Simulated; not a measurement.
# AsS+ (triplet): PBE, BLYP, r2SCAN, B97M-V, PBE0, B3LYP, wB97M-V, B2PLYP over vertical gaps between states, def2-QZVPP

Aim: run AsS+ (triplet) with these functionals over vertical gaps between states, and hold them against the top wave-function level at the same points.

Method: def2-QZVPP, all electrons in the functionals, frozen cores in the correlation of double hybrids and RPA; program: unnamed code, Gaussian basis.

The runs, in order: PBE, BLYP, r2SCAN, B97M-V, PBE0, B3LYP, wB97M-V, B2PLYP, at charge 1, triplet; charge 1, singlet; charge 1, quintet.

6 further runs of the same task are left out: 6 set aside as unsound or not needed.

## (1) What is computed

The geometry is a PBE0/def2-TZVP stationary point (not a proven minimum). No spin-orbit coupling is included. The filled d shell of As may be among the frozen orbitals whatever the setting's name suggests; the logs give the count.

2 atoms, charge 1, spin multiplicity 3.

Atoms are counted from 1 here; the program's logs count them from 0.

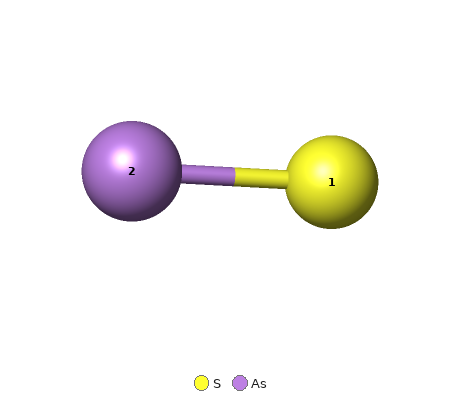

The geometry (sulfur yellow, arsenic purple); atoms are numbered from 1 in the order of the file.

No dispersion term is added; B97M-V, wB97M-V hold VV10 nonlocal correlation. B3LYP takes the VWN-RPA correlation.

The geometry shown and the zero of energy belong to the point charge 1, triplet. The yardstick, RCCSD(T), and other wave-function levels (R restricted, U unrestricted, valence and pair active spaces) come from earlier runs.

## (2) PBE, charge 1, triplet

The input, in.yaml:

```yaml
crystal:
  periodic: [false, false, false]
  atoms:
    - {symbol: S, position_ang: [0.000000, 0.000000, 0.000000]}
    - {symbol: As, position_ang: [0.000000, 0.000000, 2.146200]}
basis:
  gaussian: {orbitals: "def2-QZVPP.json"}
total_charge: 1
magnetization: {spin_polarized: true, initial_magnetization: 2}
hamiltonian: {xc: {name: PBE}}
output: {orbitals: {seedname: orbitals}}
```

Launch:

```bash
$ dft run in.yaml --threads 1 --pin off --events-out ev --progress --plain --max-ram 2393MiB
```

Standard output:

```text
Functional definition: PBE
  name "PBE"
  cite "Perdew, Burke & Ernzerhof, Phys. Rev. Lett. 77, 3865 (1996) doi:10.1103/PhysRevLett.77.3865"
  parent pbe
  parameter kappa = 0.804
  parameter beta = 0.06672455060314922
  exchange = pbe_x(kappa = kappa, mu = beta*pi^2/3)
  correlation = pbe_c(beta = beta)
811 factors; their error is unknown
mean field evaluation 1: about -71650.7042 eV, gradient 2.5e1 eV
mean field evaluation 2: about -71625.0456 eV, gradient 6.2e1 eV
mean field evaluation 4: about -71652.2649 eV, gradient 1.6e1 eV
mean field evaluation 8: about -71654.4111 eV, gradient 3.6e0 eV
mean field evaluation 16: about -71654.5363 eV, gradient 1.9e-3 eV
mean field evaluation 32: about -71653.9991 eV, gradient 5.7e-1 eV
mean field evaluation 64: about -71653.2935 eV, gradient 1.6e-2 eV
mean field evaluation 96: about -71653.3518 eV, gradient 8.8e-1 eV
mean field -71654.53634726 eV, -2633.2556415727 hartree, gradient 2.6e-5 eV, S^2 2.006711; 11 other end points of the search recorded, 0 dependent functions left out
reference -71654.53638158 eV, -2633.2556428337 hartree; 25, 23 occupied and 134, 136 virtual orbitals, 811 factors
Total energy: -71654.53638158 eV, -2633.2556428337 hartree
```

Run time: 32 s. Hardware: 1 thread of Arm Neoverse V1, shared host; peak memory 0.31 GiB.

From the report: ⟨S²⟩ of the determinant 2.007 (pure triplet: 2.00).

## (3) PBE, charge 1, singlet

in.yaml, as its differences from that of step 2:

```diff
@@ -8,3 +8,3 @@
 total_charge: 1
-magnetization: {spin_polarized: true, initial_magnetization: 2}
+magnetization: {spin_polarized: true, initial_magnetization: 0}
 hamiltonian: {xc: {name: PBE}}
```

Same command.

Standard output:

```text
Functional definition: PBE
  name "PBE"
  cite "Perdew, Burke & Ernzerhof, Phys. Rev. Lett. 77, 3865 (1996) doi:10.1103/PhysRevLett.77.3865"
  parent pbe
  parameter kappa = 0.804
  parameter beta = 0.06672455060314922
  exchange = pbe_x(kappa = kappa, mu = beta*pi^2/3)
  correlation = pbe_c(beta = beta)
811 factors; their error is unknown
mean field evaluation 1: about -71646.3474 eV, gradient 4.1e1 eV
mean field evaluation 2: about -71561.4528 eV, gradient 1.0e2 eV
mean field evaluation 4: about -71656.1665 eV, gradient 1.1e1 eV
mean field evaluation 8: about -71656.6030 eV, gradient 3.8e-1 eV
mean field evaluation 16: about -71656.5999 eV, gradient 3.0e-5 eV
mean field -71656.59992826 eV, -2633.3314767755 hartree, gradient 3.7e-5 eV, S^2 0.000000; 1 other end points of the search recorded, 0 dependent functions left out
reference -71656.59996032 eV, -2633.3314779538 hartree; 24, 24 occupied and 135, 135 virtual orbitals, 811 factors
Total energy: -71656.59996032 eV, -2633.3314779538 hartree
```

Wall time 4.8 s (1 thread of Arm Neoverse V1, shared host).

From the report: ⟨S²⟩ of the determinant 0.000 (pure singlet: 0.00).

From charge 1, triplet: -199.1 kJ/mol.

## (4) PBE, charge 1, quintet

in.yaml, as its differences from that of step 3:

```diff
@@ -8,3 +8,3 @@
 total_charge: 1
-magnetization: {spin_polarized: true, initial_magnetization: 0}
+magnetization: {spin_polarized: true, initial_magnetization: 4}
 hamiltonian: {xc: {name: PBE}}
```

The command is unchanged.

Standard output:

```text
Functional definition: PBE
  name "PBE"
  cite "Perdew, Burke & Ernzerhof, Phys. Rev. Lett. 77, 3865 (1996) doi:10.1103/PhysRevLett.77.3865"
  parent pbe
  parameter kappa = 0.804
  parameter beta = 0.06672455060314922
  exchange = pbe_x(kappa = kappa, mu = beta*pi^2/3)
  correlation = pbe_c(beta = beta)
811 factors; their error is unknown
mean field evaluation 1: about -71651.1382 eV, gradient 1.5e1 eV
mean field evaluation 2: about -71651.4606 eV, gradient 1.4e1 eV
mean field evaluation 4: about -71652.1754 eV, gradient 6.9e-1 eV
mean field evaluation 8: about -71652.1794 eV, gradient 3.3e-2 eV
mean field evaluation 16: about -71652.1733 eV, gradient 5.7e-5 eV
mean field evaluation 32: about -71651.5223 eV, gradient 6.9e-6 eV
mean field -71652.17327066 eV, -2633.1688001095 hartree, gradient 1.1e-5 eV, S^2 6.008757; 5 other end points of the search recorded, 0 dependent functions left out
reference -71652.17330944 eV, -2633.1688015346 hartree; 26, 22 occupied and 133, 137 virtual orbitals, 811 factors
Total energy: -71652.17330944 eV, -2633.1688015346 hartree
```

Wall time 11 s (1 thread of Arm Neoverse V1, shared host); peak memory 0.28 GiB.

From the report: ⟨S²⟩ of the determinant 6.009 (pure quintet: 6.00).

From charge 1, triplet: +228.0 kJ/mol.

## (5) BLYP, charge 1, triplet

in.yaml, as its differences from that of step 4:

```diff
@@ -8,4 +8,3 @@
 total_charge: 1
-magnetization: {spin_polarized: true, initial_magnetization: 4}
-hamiltonian: {xc: {name: PBE}}
-output: {orbitals: {seedname: orbitals}}
+magnetization: {spin_polarized: true, initial_magnetization: 2}
+hamiltonian: {xc: {name: BLYP}}
```

The command is unchanged.

Standard output, shortened:

```text
Functional definition: BLYP
  name "BLYP"
  cite "Becke, Phys. Rev. A 38, 3098 (1988) doi:10.1103/PhysRevA.38.3098"
  cite "Lee, Yang & Parr, Phys. Rev. B 37, 785 (1988) doi:10.1103/PhysRevB.37.785"
[...]
811 factors; their error is unknown
[...]
mean field -71670.01694452 eV, -2633.8245430290 hartree, gradient 4.0e-5 eV, S^2 2.005259; 9 other end points of the search recorded, 0 dependent functions left out
reference -71670.01719702 eV, -2633.8245523080 hartree; 25, 23 occupied and 134, 136 virtual orbitals, 811 factors
Total energy: -71670.01719702 eV, -2633.8245523080 hartree
```

It took 31 s on 1 thread of Arm Neoverse V1, shared host; peak memory 0.31 GiB.

From the report: ⟨S²⟩ of the determinant 2.005 (pure triplet: 2.00).

## (6) BLYP, charge 1, singlet

in.yaml, as its differences from that of step 5:

```diff
@@ -8,3 +8,3 @@
 total_charge: 1
-magnetization: {spin_polarized: true, initial_magnetization: 2}
+magnetization: {spin_polarized: true, initial_magnetization: 0}
 hamiltonian: {xc: {name: BLYP}}
```

The command is unchanged.

Standard output:

```text
Functional definition: BLYP
  name "BLYP"
  cite "Becke, Phys. Rev. A 38, 3098 (1988) doi:10.1103/PhysRevA.38.3098"
  cite "Lee, Yang & Parr, Phys. Rev. B 37, 785 (1988) doi:10.1103/PhysRevB.37.785"
  parameter beta = 0.0042
  parameter a = 0.04918
  parameter b = 0.132
  parameter c = 0.2533
  parameter d = 0.349
  exchange = b88_x(beta = beta)
  correlation = lyp_c(a = a, b = b, c = c, d = d)
811 factors; their error is unknown
mean field evaluation 1: about -71661.1562 eV, gradient 4.3e1 eV
mean field evaluation 2: about -71573.6549 eV, gradient 1.1e2 eV
mean field evaluation 4: about -71671.6004 eV, gradient 1.2e1 eV
mean field evaluation 8: about -71672.1518 eV, gradient 4.6e-1 eV
mean field evaluation 16: about -71672.1495 eV, gradient 7.6e-6 eV
mean field -71672.14952079 eV, -2633.9029137611 hartree, gradient 7.4e-6 eV, S^2 0.000000; 1 other end points of the search recorded, 0 dependent functions left out
reference -71672.14977281 eV, -2633.9029230230 hartree; 24, 24 occupied and 135, 135 virtual orbitals, 811 factors
Total energy: -71672.14977281 eV, -2633.9029230230 hartree
```

Wall time 4.5 s (1 thread of Arm Neoverse V1, shared host).

From the report: ⟨S²⟩ of the determinant 0.000 (pure singlet: 0.00).

From charge 1, triplet: -205.8 kJ/mol.

## (7) BLYP, charge 1, quintet

in.yaml, as its differences from that of step 6:

```diff
@@ -8,3 +8,3 @@
 total_charge: 1
-magnetization: {spin_polarized: true, initial_magnetization: 0}
+magnetization: {spin_polarized: true, initial_magnetization: 4}
 hamiltonian: {xc: {name: BLYP}}
```

Launched as before.

Standard output:

```text
Functional definition: BLYP
  name "BLYP"
  cite "Becke, Phys. Rev. A 38, 3098 (1988) doi:10.1103/PhysRevA.38.3098"
  cite "Lee, Yang & Parr, Phys. Rev. B 37, 785 (1988) doi:10.1103/PhysRevB.37.785"
  parameter beta = 0.0042
  parameter a = 0.04918
  parameter b = 0.132
  parameter c = 0.2533
  parameter d = 0.349
  exchange = b88_x(beta = beta)
  correlation = lyp_c(a = a, b = b, c = c, d = d)
811 factors; their error is unknown
mean field evaluation 1: about -71666.3502 eV, gradient 1.5e1 eV
mean field evaluation 2: about -71666.6661 eV, gradient 1.5e1 eV
mean field evaluation 4: about -71667.4981 eV, gradient 7.2e-1 eV
mean field evaluation 8: about -71667.4964 eV, gradient 3.4e-2 eV
mean field evaluation 16: about -71667.4964 eV, gradient 7.6e-5 eV
mean field evaluation 32: about -71666.8514 eV, gradient 7.6e-5 eV
mean field -71667.49638978 eV, -2633.7319143505 hartree, gradient 8.9e-6 eV, S^2 6.006267; 5 other end points of the search recorded, 0 dependent functions left out
reference -71667.49664929 eV, -2633.7319238876 hartree; 26, 22 occupied and 133, 137 virtual orbitals, 811 factors
Total energy: -71667.49664929 eV, -2633.7319238876 hartree
```

It took 11 s on 1 thread of Arm Neoverse V1, shared host; peak memory 0.28 GiB.

From the report: ⟨S²⟩ of the determinant 6.006 (pure quintet: 6.00).

From charge 1, triplet: +243.2 kJ/mol.

## (8) r2SCAN, charge 1, triplet

in.yaml, as its differences from that of step 7:

```diff
@@ -8,3 +8,3 @@
 total_charge: 1
-magnetization: {spin_polarized: true, initial_magnetization: 4}
-hamiltonian: {xc: {name: BLYP}}
+magnetization: {spin_polarized: true, initial_magnetization: 2}
+hamiltonian: {xc: {name: r2SCAN}}
```

Same command.

Standard output, shortened:

```text
Functional definition: r2SCAN
  name "r2SCAN"
  cite "Furness, Kaplan, Ning, Perdew & Sun, J. Phys. Chem. Lett. 11, 8208 (2020) doi:10.1021/acs.jpclett.0c02405"
  cite "Furness, Kaplan, Ning, Perdew & Sun, J. Phys. Chem. Lett. 11, 9248 (2020) doi:10.1021/acs.jpclett.0c03077"
  parent r2scan
[...]
811 factors; their error is unknown
[...]
mean field -71667.04391767 eV, -2633.7152863073 hartree, gradient 4.0e-5 eV, S^2 2.017581; 7 other end points of the search recorded, 0 dependent functions left out
reference -71667.04393132 eV, -2633.7152868089 hartree; 25, 23 occupied and 134, 136 virtual orbitals, 811 factors
Total energy: -71667.04393132 eV, -2633.7152868089 hartree
```

Run time: 38 s. Hardware: 1 thread of Arm Neoverse V1, shared host; peak memory 0.33 GiB.

From the report: ⟨S²⟩ of the determinant 2.018 (pure triplet: 2.00).

## (9) r2SCAN, charge 1, singlet

in.yaml, as its differences from that of step 8:

```diff
@@ -8,3 +8,3 @@
 total_charge: 1
-magnetization: {spin_polarized: true, initial_magnetization: 2}
+magnetization: {spin_polarized: true, initial_magnetization: 0}
 hamiltonian: {xc: {name: r2SCAN}}
```

Same command.

Standard output, shortened:

```text
Functional definition: r2SCAN
  name "r2SCAN"
  cite "Furness, Kaplan, Ning, Perdew & Sun, J. Phys. Chem. Lett. 11, 8208 (2020) doi:10.1021/acs.jpclett.0c02405"
  cite "Furness, Kaplan, Ning, Perdew & Sun, J. Phys. Chem. Lett. 11, 9248 (2020) doi:10.1021/acs.jpclett.0c03077"
  parent r2scan
[...]
811 factors; their error is unknown
[...]
mean field -71668.83361683 eV, -2633.7810565382 hartree, gradient 1.0e-6 eV, S^2 0.000000; 2 other end points of the search recorded, 0 dependent functions left out
reference -71668.83362982 eV, -2633.7810570158 hartree; 24, 24 occupied and 135, 135 virtual orbitals, 811 factors
Total energy: -71668.83362982 eV, -2633.7810570158 hartree
```

Run time: 26 s. Hardware: 1 thread of Arm Neoverse V1, shared host; peak memory 0.33 GiB.

From the report: ⟨S²⟩ of the determinant 0.000 (pure singlet: 0.00).

From charge 1, triplet: -172.7 kJ/mol.

## (10) r2SCAN, charge 1, quintet

in.yaml, as its differences from that of step 9:

```diff
@@ -8,3 +8,3 @@
 total_charge: 1
-magnetization: {spin_polarized: true, initial_magnetization: 0}
+magnetization: {spin_polarized: true, initial_magnetization: 4}
 hamiltonian: {xc: {name: r2SCAN}}
```

Launched as before.

Standard output, shortened:

```text
Functional definition: r2SCAN
  name "r2SCAN"
  cite "Furness, Kaplan, Ning, Perdew & Sun, J. Phys. Chem. Lett. 11, 8208 (2020) doi:10.1021/acs.jpclett.0c02405"
  cite "Furness, Kaplan, Ning, Perdew & Sun, J. Phys. Chem. Lett. 11, 9248 (2020) doi:10.1021/acs.jpclett.0c03077"
  parent r2scan
[...]
811 factors; their error is unknown
[...]
mean field -71664.87184878 eV, -2633.6354642478 hartree, gradient 2.2e-5 eV, S^2 6.020418; 5 other end points of the search recorded, 0 dependent functions left out
reference -71664.87186318 eV, -2633.6354647769 hartree; 26, 22 occupied and 133, 137 virtual orbitals, 811 factors
Total energy: -71664.87186318 eV, -2633.6354647769 hartree
```

It took 28 s on 1 thread of Arm Neoverse V1, shared host; peak memory 0.32 GiB.

From the report: ⟨S²⟩ of the determinant 6.020 (pure quintet: 6.00).

From charge 1, triplet: +209.6 kJ/mol.

## (11) B97M-V, charge 1, triplet

in.yaml, as its differences from that of step 10:

```diff
@@ -8,3 +8,3 @@
 total_charge: 1
-magnetization: {spin_polarized: true, initial_magnetization: 4}
-hamiltonian: {xc: {name: r2SCAN}}
+magnetization: {spin_polarized: true, initial_magnetization: 2}
+hamiltonian: {xc: {name: B97M-V}}
```

The command is unchanged.

Standard output, shortened:

```text
Functional definition: B97M-V
  name "B97M-V"
  cite "Mardirossian & Head-Gordon, J. Chem. Phys. 142, 074111 (2015) doi:10.1063/1.4907719"
  cite "Becke, J. Chem. Phys. 107, 8554 (1997) doi:10.1063/1.475007"
  cite "Vydrov & Van Voorhis, J. Chem. Phys. 133, 244103 (2010) doi:10.1063/1.3521275"
  # Of w^i u^j: cxij and so on, Table III.
[...]
  gx(w, u) = cx00 + cx01*u + cx02*u^2 + (cx10 + cx11*u)*w
  gss(w, u) = css00 + css02*u^2 + css10*w + (css32*w^3 + css42*w^4)*u^2
  gos(w, u) = cos00 + cos01*u + cos03*u^3 + cos10*w + cos32*w^3*u^2
[...]
      + integral(e_c_pw_mod_opposite_spin*gos(b97_w_opposite, b97_u_opposite)) + vv10(b, c)
811 factors; their error is unknown
[...]
mean field -71653.85792426 eV, -2633.2307099872 hartree, gradient 3.6e-5 eV, S^2 2.010222; 9 other end points of the search recorded, 0 dependent functions left out
reference -71653.85797423 eV, -2633.2307118238 hartree; 25, 23 occupied and 134, 136 virtual orbitals, 811 factors
Total energy: -71653.85797423 eV, -2633.2307118238 hartree
```

It took 98 s on 1 thread of Arm Neoverse V1, shared host; peak memory 0.41 GiB.

From the report: ⟨S²⟩ of the determinant 2.010 (pure triplet: 2.00).

## (12) B97M-V, charge 1, singlet

in.yaml, as its differences from that of step 11:

```diff
@@ -8,3 +8,3 @@
 total_charge: 1
-magnetization: {spin_polarized: true, initial_magnetization: 2}
+magnetization: {spin_polarized: true, initial_magnetization: 0}
 hamiltonian: {xc: {name: B97M-V}}
```

Same command.

Standard output, shortened:

```text
Functional definition: B97M-V
  name "B97M-V"
  cite "Mardirossian & Head-Gordon, J. Chem. Phys. 142, 074111 (2015) doi:10.1063/1.4907719"
  cite "Becke, J. Chem. Phys. 107, 8554 (1997) doi:10.1063/1.475007"
  cite "Vydrov & Van Voorhis, J. Chem. Phys. 133, 244103 (2010) doi:10.1063/1.3521275"
  # Of w^i u^j: cxij and so on, Table III.
[...]
  gx(w, u) = cx00 + cx01*u + cx02*u^2 + (cx10 + cx11*u)*w
  gss(w, u) = css00 + css02*u^2 + css10*w + (css32*w^3 + css42*w^4)*u^2
  gos(w, u) = cos00 + cos01*u + cos03*u^3 + cos10*w + cos32*w^3*u^2
[...]
      + integral(e_c_pw_mod_opposite_spin*gos(b97_w_opposite, b97_u_opposite)) + vv10(b, c)
811 factors; their error is unknown
[...]
mean field -71655.72969757 eV, -2633.2994963877 hartree, gradient 2.4e-5 eV, S^2 0.000000; 2 other end points of the search recorded, 0 dependent functions left out
reference -71655.72974486 eV, -2633.2994981254 hartree; 24, 24 occupied and 135, 135 virtual orbitals, 811 factors
Total energy: -71655.72974486 eV, -2633.2994981254 hartree
```

It took 18 s on 1 thread of Arm Neoverse V1, shared host; peak memory 0.26 GiB.

From the report: ⟨S²⟩ of the determinant 0.000 (pure singlet: 0.00).

From charge 1, triplet: -180.6 kJ/mol.

## (13) B97M-V, charge 1, quintet

in.yaml, as its differences from that of step 12:

```diff
@@ -8,3 +8,3 @@
 total_charge: 1
-magnetization: {spin_polarized: true, initial_magnetization: 0}
+magnetization: {spin_polarized: true, initial_magnetization: 4}
 hamiltonian: {xc: {name: B97M-V}}
```

The command is unchanged.

Standard output, shortened:

```text
Functional definition: B97M-V
  name "B97M-V"
  cite "Mardirossian & Head-Gordon, J. Chem. Phys. 142, 074111 (2015) doi:10.1063/1.4907719"
  cite "Becke, J. Chem. Phys. 107, 8554 (1997) doi:10.1063/1.475007"
  cite "Vydrov & Van Voorhis, J. Chem. Phys. 133, 244103 (2010) doi:10.1063/1.3521275"
  # Of w^i u^j: cxij and so on, Table III.
[...]
  gx(w, u) = cx00 + cx01*u + cx02*u^2 + (cx10 + cx11*u)*w
  gss(w, u) = css00 + css02*u^2 + css10*w + (css32*w^3 + css42*w^4)*u^2
  gos(w, u) = cos00 + cos01*u + cos03*u^3 + cos10*w + cos32*w^3*u^2
[...]
      + integral(e_c_pw_mod_opposite_spin*gos(b97_w_opposite, b97_u_opposite)) + vv10(b, c)
811 factors; their error is unknown
[...]
mean field -71651.56236748 eV, -2633.1463498316 hartree, gradient 2.0e-5 eV, S^2 6.014619; 5 other end points of the search recorded, 0 dependent functions left out
reference -71651.56242146 eV, -2633.1463518151 hartree; 26, 22 occupied and 133, 137 virtual orbitals, 811 factors
Total energy: -71651.56242146 eV, -2633.1463518151 hartree
```

Wall time 33 s (1 thread of Arm Neoverse V1, shared host); peak memory 0.37 GiB.

From the report: ⟨S²⟩ of the determinant 6.015 (pure quintet: 6.00).

From charge 1, triplet: +221.5 kJ/mol.

## (14) PBE0, charge 1, triplet

in.yaml, as its differences from that of step 13:

```diff
@@ -8,3 +8,4 @@
 total_charge: 1
-magnetization: {spin_polarized: true, initial_magnetization: 4}
-hamiltonian: {xc: {name: B97M-V}}
+magnetization: {spin_polarized: true, initial_magnetization: 2}
+hamiltonian: {xc: {name: PBE0}}
+output: {orbitals: {seedname: orbitals}}
```

The command is unchanged.

Standard output:

```text
Functional definition: PBE0
  name "PBE0"
  cite "Adamo & Barone, J. Chem. Phys. 110, 6158 (1999) doi:10.1063/1.478522"
  cite "Perdew, Burke & Ernzerhof, Phys. Rev. Lett. 77, 3865 (1996) doi:10.1103/PhysRevLett.77.3865"
  parent pbe
  parameter a = 0.25
  parameter kappa = 0.804
  parameter beta = 0.06672455060314922
  exchange = (1 - a)*pbe_x(kappa = kappa, mu = beta*pi^2/3) + a*exact_x
  correlation = pbe_c(beta = beta)
928 factors; their error is unknown
mean field evaluation 1: about -71654.0103 eV, gradient 2.0e1 eV
mean field evaluation 2: about -71647.2762 eV, gradient 3.8e1 eV
mean field evaluation 4: about -71656.1814 eV, gradient 2.0e0 eV
mean field evaluation 8: about -71656.3441 eV, gradient 1.8e-1 eV
mean field evaluation 16: about -71656.3441 eV, gradient 5.6e-5 eV
mean field evaluation 32: about -71656.3441 eV, gradient 1.7e-4 eV
mean field -71656.86752014 eV, -2633.3413105958 hartree, gradient 7.2e-6 eV, S^2 2.009715; 8 other end points of the search recorded, 0 dependent functions left out
reference -71656.86754614 eV, -2633.3413115514 hartree; 25, 23 occupied and 134, 136 virtual orbitals, 928 factors
Total energy: -71656.86754614 eV, -2633.3413115514 hartree
```

Run time: 28 s. Hardware: 1 thread of Arm Neoverse V1, shared host; peak memory 0.37 GiB.

From the report: ⟨S²⟩ of the determinant 2.010 (pure triplet: 2.00).

## (15) PBE0, charge 1, singlet

in.yaml, as its differences from that of step 14:

```diff
@@ -8,3 +8,3 @@
 total_charge: 1
-magnetization: {spin_polarized: true, initial_magnetization: 2}
+magnetization: {spin_polarized: true, initial_magnetization: 0}
 hamiltonian: {xc: {name: PBE0}}
```

Same command.

Standard output:

```text
Functional definition: PBE0
  name "PBE0"
  cite "Adamo & Barone, J. Chem. Phys. 110, 6158 (1999) doi:10.1063/1.478522"
  cite "Perdew, Burke & Ernzerhof, Phys. Rev. Lett. 77, 3865 (1996) doi:10.1103/PhysRevLett.77.3865"
  parent pbe
  parameter a = 0.25
  parameter kappa = 0.804
  parameter beta = 0.06672455060314922
  exchange = (1 - a)*pbe_x(kappa = kappa, mu = beta*pi^2/3) + a*exact_x
  correlation = pbe_c(beta = beta)
928 factors; their error is unknown
mean field evaluation 1: about -71650.4871 eV, gradient 3.5e1 eV
mean field evaluation 2: about -71587.5124 eV, gradient 9.2e1 eV
mean field evaluation 4: about -71658.3483 eV, gradient 5.2e0 eV
mean field evaluation 8: about -71658.3979 eV, gradient 1.1e-1 eV
mean field evaluation 16: about -71658.5513 eV, gradient 7.2e-6 eV
mean field evaluation 32: about -71657.7147 eV, gradient 5.2e0 eV
mean field -71658.55132992 eV, -2633.4031894638 hartree, gradient 7.3e-6 eV, S^2 0.000000; 2 other end points of the search recorded, 0 dependent functions left out
reference -71658.55135409 eV, -2633.4031903520 hartree; 24, 24 occupied and 135, 135 virtual orbitals, 928 factors
Total energy: -71658.55135409 eV, -2633.4031903520 hartree
```

Wall time 20 s (1 thread of Arm Neoverse V1, shared host); peak memory 0.53 GiB.

From the report: ⟨S²⟩ of the determinant 0.000 (pure singlet: 0.00).

From charge 1, triplet: -162.5 kJ/mol.

[end of part 1 of 2]
